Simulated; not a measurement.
# Ba: the cost of one run

Computed with an electronic-structure code (DFT PBEsol, scalar-relativistic, plane waves, PAW, unless a step's input says otherwise).

### 1 The structure to begin with

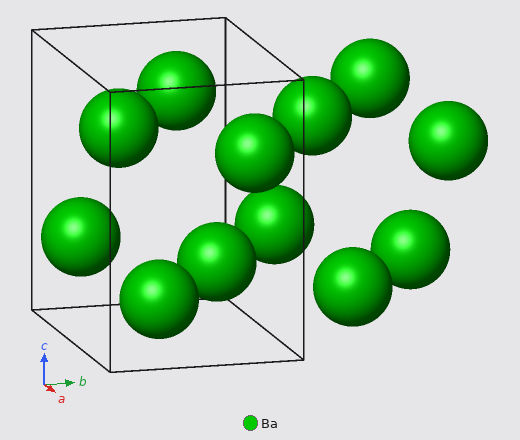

Start, viewed slightly off an axis; barium green. 1×2×1 cells are drawn. The cell drawn here is the conventional one.

Structure file:

```
Ba
1.0
     3.59177   -2.51690    0.00000
     3.59177    2.51690    0.00000
     0.00000    0.00000    7.19005
Ba
2
Direct
  0.74677 0.25323 0.25000
  0.25323 0.74677 0.75000
```

This is candidate A: structure listed in a database for this formula (Cmcm, No. 63).

(A quick probe on a coarse mesh, which set the mesh and smearing, is not shown.)

### 3 Full relaxation (candidate A)

Contents of input.yaml:

```yaml
crystal:
  lattice:
    - [3.59177373, -2.51690423, 0.0]
    - [3.59177373, 2.51690423, 0.0]
    - [0.0, 0.0, 7.19004518]
  atoms:
    - { symbol: Ba, position: [0.74677397, 0.25322603, 0.25] }
    - { symbol: Ba, position: [0.25322603, 0.74677397, 0.75] }
basis:
  ecutwfc: 420
kpoints:
  mp_grid: { grid: [10, 10, 6] }
hamiltonian:
  xc: pbesol
scf:
  occupations: { method: gaussian, width: 0.1 }
output:
  forces: true
  stress: true
  eigenvalues: true
relax:
  adjacent_minimum: "off"
  f_tol: 0.01
  max_steps: 80
  cell: { stress_tol: 0.05 }
```

**Question.** How long does this run take on 1 thread of an x86-64 CPU, shared host, and how much memory does it need?

About 45 s, with a peak of 0.58 GiB.
